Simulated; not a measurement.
# Heat capacity of BaRu₂As₂ from its phonons

BaRu₂As₂ in the tetragonal space group I4/mmm, a = 4.143 Å and c = 12.052 Å. The phonons behind the curve were computed with PBEsol from force constants that density-functional perturbation theory gave on 4 × 4 × 4 wavevectors (a plane-wave cutoff of 420 eV and 12 × 12 × 12 k-points), at the computed lattice constants.

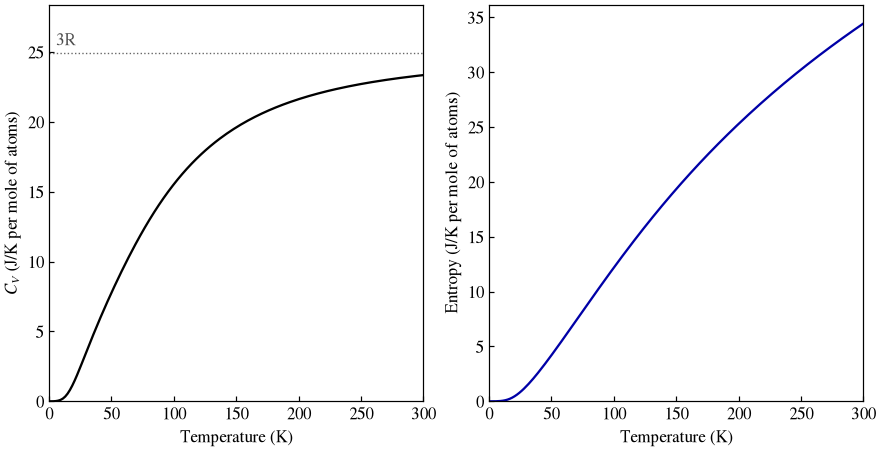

At 300 K the heat capacity is 23.4 J/K per mole of atoms, 94 % of the classical 3R = 24.9. Half of 3R is reached at 77 K and 90 % at 235 K. The highest phonon frequency is 288 cm⁻¹, which corresponds to 415 K: far below that temperature the stiffest modes are hardly excited. The vibrational entropy at 300 K is 34.4 J/K per mole of atoms. The calculation is harmonic and at constant volume, so a measured heat capacity at constant pressure lies somewhat higher at high temperature.

Cost of the run (DFPT phonons, PBEsol, BaAs2Ru2, 5 atoms, k-mesh 12×12×12, cutoff 420 eV, q-mesh 4×4×4): 52 s of wall time on 1 × NVIDIA GB200 (shared by up to 2 runs) with 16 threads of Arm Neoverse V2, shared host.
